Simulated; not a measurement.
## Quasiparticle gap of InSe (layers cut from the bulk crystal)

How far does one-shot GW move the PBE gap of InSe (layers cut from the bulk crystal)?

Calculated with an electronic-structure code; PBE, then G0W0 on it, plane waves, PAW.

**1. Set-up**

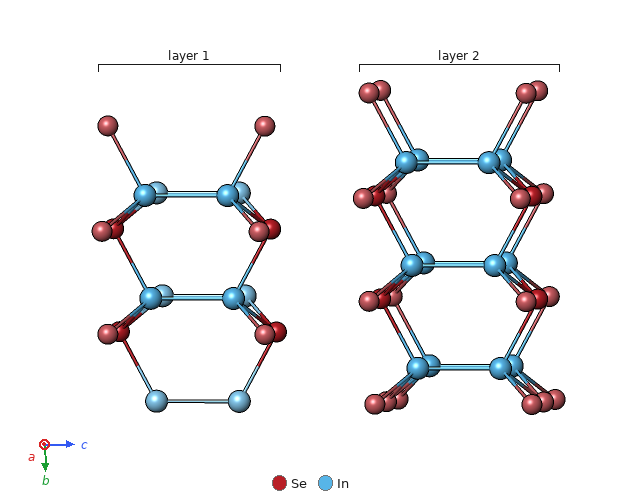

Start, viewed from the side, with the c axis across the page; selenium red, indium blue. 1×2×1 cells are drawn. Some periodic images of atoms are drawn too.

The cell holds 8 atoms: 4 Se and 4 In. Cell: a = 4.047 Å, b = 4.047 Å, c = 55.900 Å, α = 90.0°, β = 90.0°, γ = 120.0°. It derives from InSe. Regions: layer 1, 4 atoms (2 Se and 2 In); layer 2, 4 atoms (2 Se and 2 In). Vacuum lies along c.

The start is a generated structure, not a measured one. At the settings of the band run the largest force is still 0.08 eV/Å. The default PAW set here is soft_2. Its files were made with PBE. The Coulomb interaction is cut off across the vacuum.

**2. Relaxation**

The structure is relaxed first.

This step: DFT, PBE-D3(BJ), plane waves, PAW.

Contents of input.yaml:

```yaml
crystal:
  lattice:
    - [4.0473293151, 0.0, 0.0]
    - [-2.0236646575, 3.5050900044, 0.0]
    - [0.0, 0.0, 55.9]
  atoms:
    - { symbol: Se, position: [0.33333333, 0.66666666, 0.3717922884] }
    - { symbol: In, position: [0.66666667, 0.33333334, 0.3942716157] }
    - { symbol: In, position: [0.66666667, 0.33333334, 0.4442557998] }
    - { symbol: Se, position: [0.33333333, 0.66666666, 0.4667351272] }
    - { symbol: Se, position: [0.66666667, 0.33333334, 0.5332546737] }
    - { symbol: In, position: [0.0, 0.0, 0.5557380696] }
    - { symbol: In, position: [0.0, 0.0, 0.6057243157] }
    - { symbol: Se, position: [0.66666667, 0.33333334, 0.6282077116] }
  periodic: [true, true, false]
kpoints:
  mp_grid: { grid: [6, 6, 1] }
hamiltonian:
  xc: pbe
  dispersion: d3bj
scf:
  occupations: { method: fermi_dirac, width: 0.02 }
relax:
  f_tol: 0.01
  max_steps: 100
  cell: {}
```

The run is started by

```
$ dft run input.yaml --threads 3 --pin off --max-ram 92160MiB --backend cuda --events-out ev --progress --plain --runs-dir out --devices 1 --max-vram 13GiB
```

Numbers of over 12 decimals in the logs are rounded to 6 here.

Log:

```text
GPUs: using 1 of 1 available (devices: 1).
Engine: dft, x86_64-unknown-linux-gnu
Pseudopotentials: kind: paw
Pseudopotential: Se, paw, valence charge 16, recommended cutoff 420 eV (normal), Se.paw
Pseudopotential: In, paw, valence charge 13, recommended cutoff 420 eV (normal), In.paw
Functional definition: PBE
  parameter kappa = 0.804
  parameter beta = 0.066725
  exchange = pbe_x(kappa = kappa, mu = beta*pi^2/3)
  correlation = pbe_c(beta = beta)
device memory: the entry about to start is reckoned to put 5.7 GiB on a device that reports 53.3 GiB free (of which the cap on the GPU budget leaves the run 13.0 GiB)
GPU FFT provider: cuFFT
GPU libraries: cuBLAS 13.8.2, cuFFT 12.4.0, cuSOLVER 12.3.4
Crystal: 8 atoms, lattice volume = 793.012 Å³
Basis set: ecut = 420 eV, 15547 PW (Γ), exchange–correlation on 60×60×750 points (8 copies of the dense FFT grid, shifted against one another)
Bands: 70, of which v1, the nominal top of the filled ones, is band 58 counted from 1 (57 counted from 0)
Symmetry: 6 space group operations
Space group: P3m1 (ITA 156), of the structure as read, at distance tolerance 9.3e-5 Å
k-points: 7 of 36 (time reversal used)
Non-local potential: Se, projectors of the file, l = 0: 2, l = 1: 2, l = 2: 3, l = 3: 1
Non-local potential: In, projectors of the file, l = 0: 2, l = 1: 2, l = 2: 2, l = 3: 2
PAW form: soft (Blöchl's): semilocal exchange-correlation on the pseudo side does not see the compensation charge
PAW one-centre angular grid: Se, 590 points (default); XC on 64 Gauss nodes
PAW one-centre angular grid: In, 590 points (default); XC on 64 Gauss nodes
Initial density: superposition of atomic densities (neutral atoms: chi_scale 0, normalization atom), corrected by the library's trained network
Initial wavefunctions: pseudopotential atomic-orbital guess
GPU buffer pool allocated for 337500 grid points (all kernels)
GPU transforms: local potential and band sums: pruned to the plane-wave sphere, on 27×27×375
Functional: x = pbe(κ = 0.804, μ = 0.219515), c = pbe(β = 0.066725)
SCF iter   1: F=—  HF=-44273.806527 eV  |F-HF|=—  |Δ(HF+E_count)|=         —  Δρ=1.13e-3  dr2=4.27e-2  ethr=1.77e-3  ⟨swp⟩=11.1  Hψ=2474  notcnv=0  defer=5
preconditioner: auto → Resta (q_TF=auto, 1.980 Å⁻¹)  ε∞=1.7  [insulator: Δε(μ)=1.179 eV  Ē_g=13.857 eV  σ=0.020 eV  W_gap=1.00  n_scr=124 (ndim 8)  ℏωp=11.5 eV  f_vac=0.686  D(μ)=0.00/eV (n_scr^D=0)  ε∞_Penn≈1.7  vacuum switching on, ρ_ref=1.4e-2 e/Å³]
SCF iter   2: F=—  HF=-44273.813133 eV  |F-HF|=—  |Δ(HF+E_count)|=   6.61e-3  Δρ=9.91e-4  dr2=1.09e-1  ethr=3.68e-5  ⟨swp⟩=3.9  Hψ=1002  notcnv=0  defer=52
SCF iter   3: F=—  HF=-44273.802766 eV  |F-HF|=—  |Δ(HF+E_count)|=   1.04e-2  Δρ=3.74e-4  dr2=8.27e-3  ethr=3.68e-5  ⟨swp⟩=2.9  Hψ=547  notcnv=0  defer=52
SCF iter   4: F=—  HF=-44273.802448 eV  |F-HF|=—  |Δ(HF+E_count)|=   3.18e-4  Δρ=1.90e-4  dr2=4.78e-4  ethr=7.13e-6  ⟨swp⟩=2.9  Hψ=596  notcnv=0  defer=52
SCF iter   5: F=—  HF=-44273.802209 eV  |F-HF|=—  |Δ(HF+E_count)|=   2.39e-4  Δρ=8.31e-5  dr2=1.07e-4  ethr=4.12e-7  ⟨swp⟩=3.1  Hψ=781  notcnv=0  defer=52
SCF iter   6: F=—  HF=-44273.802249 eV  |F-HF|=—  |Δ(HF+E_count)|=   4.04e-5  Δρ=4.93e-5  dr2=2.44e-4  ethr=9.22e-8  ⟨swp⟩=2.7  Hψ=831  notcnv=0  defer=52
SCF iter   7: F=—  HF=-44273.802238 eV  |F-HF|=—  |Δ(HF+E_count)|=   1.05e-5  Δρ=1.71e-5  dr2=9.39e-6  ethr=9.22e-8  ⟨swp⟩=2.4  Hψ=536  notcnv=0  defer=52
SCF iter   8: F=—  HF=-44273.802673 eV  |F-HF|=—  |Δ(HF+E_count)|=   4.35e-4  Δρ=9.14e-6  dr2=7.61e-7  ethr=8.10e-9  ⟨swp⟩=2.6  Hψ=716  notcnv=0  defer=52
SCF iter   9: F=—  HF=-44273.802674 eV  |F-HF|=—  |Δ(HF+E_count)|=   8.99e-7  Δρ=3.58e-6  dr2=1.68e-7  ethr=6.56e-10  ⟨swp⟩=3.1  Hψ=808  notcnv=0  defer=52
SCF iter  10: F=-44273.802674 eV  HF=-44273.802674 eV  |F-HF|=1.07e-8  |Δ(HF+E_count)|=   2.64e-9  Δρ=1.44e-6  dr2=3.17e-8  ethr=8.62e-11  ⟨swp⟩=5.7  Hψ=1829  notcnv=0
SCF 1 converged in 10 iterations: F = -44273.802674 eV  dr2 = 3.17e-8
  greatest PAW one-centre occupation: 1.000 electrons in one spin orbital (limit 2), on the Se atom at site 4 (counted from 0), in its partial waves of l = 2
relax step   1: F+E_penalty+E_count = -44273.80267419 eV  Δ(F+E_penalty+E_count) = +0.000e0 eV  max|allowed force component| = 2.459e-1 eV/Å  Δτ_max = 0.0000 Å  P = +0.152 N/m  Ω = 793.012 Å³  fix = [c, alpha, beta]  reactions: c +0.000 N/m  (10 SCF iters, dr2 threshold 1.00e-7 eV, accepted)
[... from here on, the SCF cycles and remarks between the steps are left out ...]
relax step   2: F+E_penalty+E_count = -44273.81674509 eV  Δ(F+E_penalty+E_count) = -1.407e-2 eV  max|allowed force component| = 2.942e-1 eV/Å  Δτ_max = 0.1912 Å  P = -1.290 N/m  Ω = 782.603 Å³  energy of the carried Pulay correction = +5.796e-4 eV  fix = [c, alpha, beta]  reactions: c -0.000 N/m  (9 SCF iters, dr2 threshold 8.00e-7 eV, accepted)
relax step   3: F+E_penalty+E_count = -44273.86765619 eV  Δ(F+E_penalty+E_count) = -5.091e-2 eV  max|allowed force component| = 6.096e-2 eV/Å  Δτ_max = 0.1939 Å  P = -0.254 N/m  Ω = 784.770 Å³  energy of the carried Pulay correction = +4.579e-4 eV  fix = [c, alpha, beta]  reactions: c -0.000 N/m  (9 SCF iters, dr2 threshold 8.00e-7 eV, accepted)
relax step   4: F+E_penalty+E_count = -44273.87211272 eV  Δ(F+E_penalty+E_count) = -4.457e-3 eV  max|allowed force component| = 7.495e-2 eV/Å  Δτ_max = 0.1951 Å  P = +0.272 N/m  Ω = 785.153 Å³  energy of the carried Pulay correction = +4.364e-4 eV  fix = [c, alpha, beta]  reactions: c +0.000 N/m  (10 SCF iters, dr2 threshold 2.32e-7 eV, accepted)
relax step   5: F+E_penalty+E_count = -44273.87544546 eV  Δ(F+E_penalty+E_count) = -3.333e-3 eV  max|allowed force component| = 1.229e-2 eV/Å  Δτ_max = 0.0423 Å  P = -0.229 N/m  Ω = 791.494 Å³  energy of the carried Pulay correction = +8.369e-5 eV  fix = [c, alpha, beta]  reactions: c -0.000 N/m  (9 SCF iters, dr2 threshold 3.51e-7 eV, accepted)
relax step   6: F+E_penalty+E_count = -44273.87682287 eV  Δ(F+E_penalty+E_count) = -1.377e-3 eV  max|allowed force component| = 3.210e-3 eV/Å  Δτ_max = 0.0289 Å  P = -0.019 N/m  Ω = 788.150 Å³  energy of the carried Pulay correction = +2.691e-4 eV  fix = [c, alpha, beta]  reactions: c -0.000 N/m  (10 SCF iters, dr2 threshold 2.22e-8 eV, accepted)
relax step   7: F+E_penalty+E_count = -44273.87697653 eV  Δ(F+E_penalty+E_count) = -1.537e-4 eV  max|allowed force component| = 2.297e-3 eV/Å  Δτ_max = 0.0138 Å  P = +0.003 N/m  Ω = 787.510 Å³  energy of the carried Pulay correction = +3.047e-4 eV  fix = [c, alpha, beta]  reactions: c +0.000 N/m  (12 SCF iters, accepted)
relax step   8: F+E_penalty+E_count = -44273.87664710 eV  Δ(F+E_penalty+E_count) = +3.294e-4 eV  max|allowed force component| = 2.320e-3 eV/Å  Δτ_max = 0.0000 Å  P = +0.003 N/m  Ω = 787.510 Å³  fix = [c, alpha, beta]  reactions: c +0.000 N/m  stress off target by 2.77e-3 N/m on what of the cell is left free  SCF on the basis re-selected at this cell (its energy is not comparable with the rows above)  (8 SCF iters)
basis re-selected at this cell: Δ(F+E_penalty+E_count) = +3.294e-4 eV, ΔP = -0.000 N/m vs the last step (what re-selecting the basis moved, of the pressure what is left beyond the Pulay correction that the steps carried, after the strain that the cell walked since its last selection, with what the two solves' SCF thresholds leave and, on support functions, any second-order correction that the steps lacked; it is no measure of the basis error at this ecutwfc). The dense FFT grid was sized anew with the basis: this SCF ran on 27×27×375 points, the steps before it on 30×30×375, so part of this shift can come from that change (see relax.cell in the input reference). [rest of the remark cut]
SCF converged after 8 iterations
Free energy (F): -44273.876647 eV
Harris-Foulkes:  -44273.876647 eV  (|F-HF|=5.82e-11)
Internal energy: -44273.876647 eV  (E = F + TS)
E sigma→0 (E₀):  -44273.876647 eV
Fermi energy:    -5.117679 eV
--- Per-component energies (eV) ---
  E_band       = -3271.832108
  E_kinetic    = 1444.192974
  E_local      = -752139.387873  (includes V_loc(G=0)·N_el)
  E_nonlocal   = -914.110592
  E_hartree    = 374732.122730
  E_xc         = -1276.810352
  E_vxc        = -788.111490  (∫ρ·V_xc dr)
  E_paw        = -24265.530738  (= ΣΔE_a)
  E_vpaw       = -338.658152  (= ΣTr[D̂ρ^β])
  E_aug_tail   = -0.002304  (compensation charges beyond the density's cutoff)
  E_ewald      = 358147.724911
  E_disp       = -2.075404  (pairwise vdW)
  E_smearing   = -0.000000  (= −TS)
  E_closure    = 0.000000  (closes the sum)
  Σ components = -44273.876647   (vs F -44273.876647, Δ=0.00e0)
--- Forces (eV/Å), atoms counted from 1 ---
  atom   1  Se     0.00000000    -0.00000000     0.00004984
  atom   2  In     0.00000000     0.00000000     0.00216939
  atom   3  In     0.00000000     0.00000000    -0.00202184
  atom   4  Se     0.00000000    -0.00000000    -0.00118587
  atom   5  Se     0.00000000    -0.00000000     0.00135849
  atom   6  In     0.00000000     0.00000000     0.00196058
  atom   7  In     0.00000000     0.00000000    -0.00231982
  atom   8  Se    -0.00000000    -0.00000000    -0.00001081
  max |Σ_I F_I| component: 4.74e-8 eV/Å
--- 2D stress c σ (N/m, compression-positive) ---
        0.002771      -0.000000      -0.000000
       -0.000000       0.002771       0.000000
       -0.000000       0.000000       0.000000
  P = ½ c Tr σ = 0.0028 N/m
--- Band table (eV; the first three rows and the last of 7) ---
  k-point 0: bands = [... 54 lower, -6.4079, -6.3560, -6.3560, -5.6916, -4.5949, -3.8822, -3.1678, -3.0948, ... 8 higher]
  k-point 1: bands = [... 54 lower, -6.6898, -6.6010, -6.1434, -5.6779, -3.5630, -3.3198, -2.5210, -2.4395, ... 8 higher]
  k-point 2: bands = [... 54 lower, -7.1650, -7.0431, -6.4198, -6.2626, -3.6529, -3.5204, -3.3305, -3.1618, ... 8 higher]
  k-point 6: bands = [... 54 lower, -7.3823, -7.2604, -7.0697, -6.9050, -3.4911, -3.4042, -2.9003, -2.8606, ... 8 higher]
  ° read free of the cell's end (the report's vacuum.weakly_bound_levels)
--- Relaxed structure (7 steps of the walk, 7 accepted, 1 SCFs on fresh bases) ---
  F+E_penalty+E_count = -44273.87664710 eV   max|allowed force component| = 2.320e-3 eV/Å   (the final SCF, on the basis selected at the relaxed cell)
  cell:  # Å, volume = 787.5102 Å³
    - [4.033266, -2.8767159483504613e-11, 0]
    - [-2.016633, 3.492911, 0]
    - [0, 0, 55.9]
  atoms:
    - { symbol: Se, position: [0.333333, 0.666667, 0.377502] }
    - { symbol: In, position: [0.666667, 0.333333, 0.400594] }
    - { symbol: In, position: [0.666667, 0.333333, 0.450590] }
    - { symbol: Se, position: [0.333333, 0.666667, 0.473613] }
    - { symbol: Se, position: [0.666667, 0.333333, 0.526405] }
    - { symbol: In, position: [1.0166708059331618e-17, -9.251858607554758e-18, 0.549398] }
    - { symbol: In, position: [1.0183467096212638e-17, -9.251858607554655e-18, 0.599392] }
    - { symbol: Se, position: [0.666667, 0.333333, 0.622486] }
```

It took 28 s on 1 × NVIDIA H100 80GB HBM3 (shared by 6 runs) with 3 threads of AMD EPYC 7R13 (Zen 3), shared host; peak memory 1.2 GiB.

Relaxation path:

| step | energy less that of the first step (eV) | largest force component (eV/Å) | volume (Å³) |
| --- | --- | --- | --- |
| 1 | 0.0000 | 0.2459 | 793.01 |
| 2 | -0.0141 | 0.2942 | 782.60 |
| 3 | -0.0650 | 0.0610 | 784.77 |
| 4 | -0.0694 | 0.0750 | 785.15 |
| 5 | -0.0728 | 0.0123 | 791.49 |
| 6 | -0.0741 | 0.0032 | 788.15 |
| 7 | -0.0743 | 0.0023 | 787.51 |
| 8* | -0.0740 | 0.0023 | 787.51 |

Relaxation steps marked * repeat the geometry before them on a plane-wave basis chosen anew for their cell, so energy and pressure can jump there.

The run keeps the 6 symmetry operations that it works with, so distortions that break them were not tested.

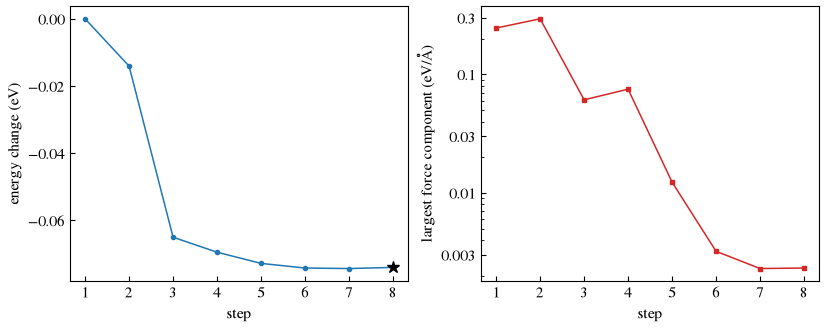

Energy and largest force along the relaxation. Stars mark steps on a basis chosen anew.

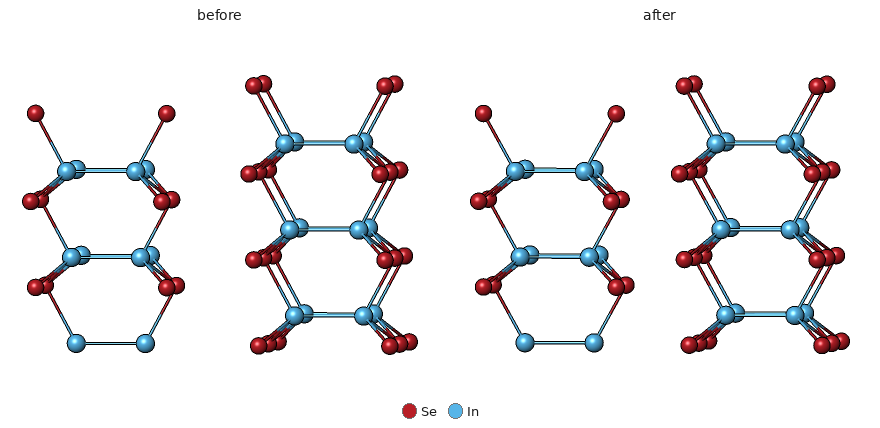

The structure before and after the relaxation, drawn at the same scale.

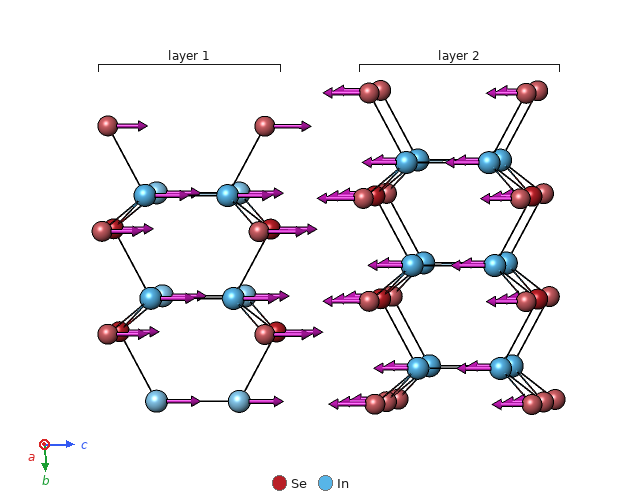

Displacements in the relaxation, exaggerated, measured against the changing cell; the longest in the cell stands for 0.38 Å. 1×2×1 cells are drawn. Some periodic images of atoms are drawn too.

| cell as run | before | after | change |
| --- | --- | --- | --- |
| a (Å) | 4.047 | 4.033 | -0.3 % |
| b (Å) | 4.047 | 4.033 | -0.3 % |

The atoms that moved most (Å, along periodic axes as changes of fractional coordinates times the final cell, across vacuum about the mean position):

```
atom     dx     dy      dz  length
 Se4  0.000  0.000   0.384   0.384
 Se5  0.000  0.000  -0.383   0.383
 In6  0.000  0.000  -0.354   0.354
 In3  0.000  0.000   0.354   0.354
 In7  0.000  0.000  -0.354   0.354
 In2  0.000  0.000   0.353   0.353
 Se8  0.000  0.000  -0.320   0.320
 Se1  0.000  0.000   0.319   0.319
```

The program's warnings for this run: band table not solved further.

(Part 1 of 3 ends here.)

[Paths, hosts, dates, memory and timing lines, banners, echoed tables and standing remarks are left out of the program output.]

[Logs are printed without paths, hosts, clocks, repeated set-up lines and the standing remarks that a program may print on its own settings, such as how far it seeks lower states.]

[Runs of the session that timed out or met a known fault of the program may be left out.]

[Cells called generated may have been cut or substituted from an entry of the Crystallography Open Database or the Materials Project.]

[Hosts, paths, dates, database ids (printed as entryN), source tags and the programs' standing remarks are cut or masked in the printed files.]
